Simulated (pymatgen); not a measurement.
# Diffraction lines of AgSbO₃

AgSbO₃ is trigonal, space group R3̄ (No. 148). The X-ray powder pattern was calculated from the crystal structure from 0° to 50° for Cu Kα radiation (1.5418 Å) (kinematic theory, neutral, spherical atoms, the atoms at rest). Lines under 2 % of the strongest are left out.

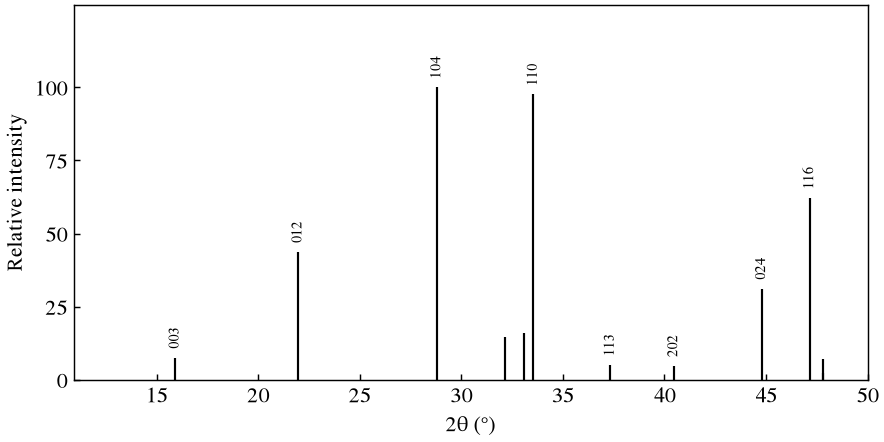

**What d belongs to the highest line, at 2θ = 28.80°?** d = λ / (2 sin θ) = 1.5418 / (2 × sin 14.400°) = 3.100 Å; the planes are (104).

**Where would the line at 47.15° stand with Cr Kα radiation (2.291 Å)?** The spacing stays at 1.928 Å, so sin θ = 2.291 / (2 × 1.928) = 0.5941 and 2θ = 72.9°.

**(110) stands at 33.55° and (006) at 32.15°. What are a and c of this trigonal cell?** (110) gives a = d√(4(h² + hk + k²)/3) = 2.671 × 2.000 = 5.34 Å; (006) gives c = 6d = 6 × 2.784 = 16.70 Å.

**How many lines reach a fifth of the strongest?** Five: at 22.0°, 28.8°, 33.5°, 44.8° and 47.1°.

Run time: 4.5 s on 1 thread of Arm Neoverse N1, shared host (pymatgen, X-ray powder pattern, AgSbO3).
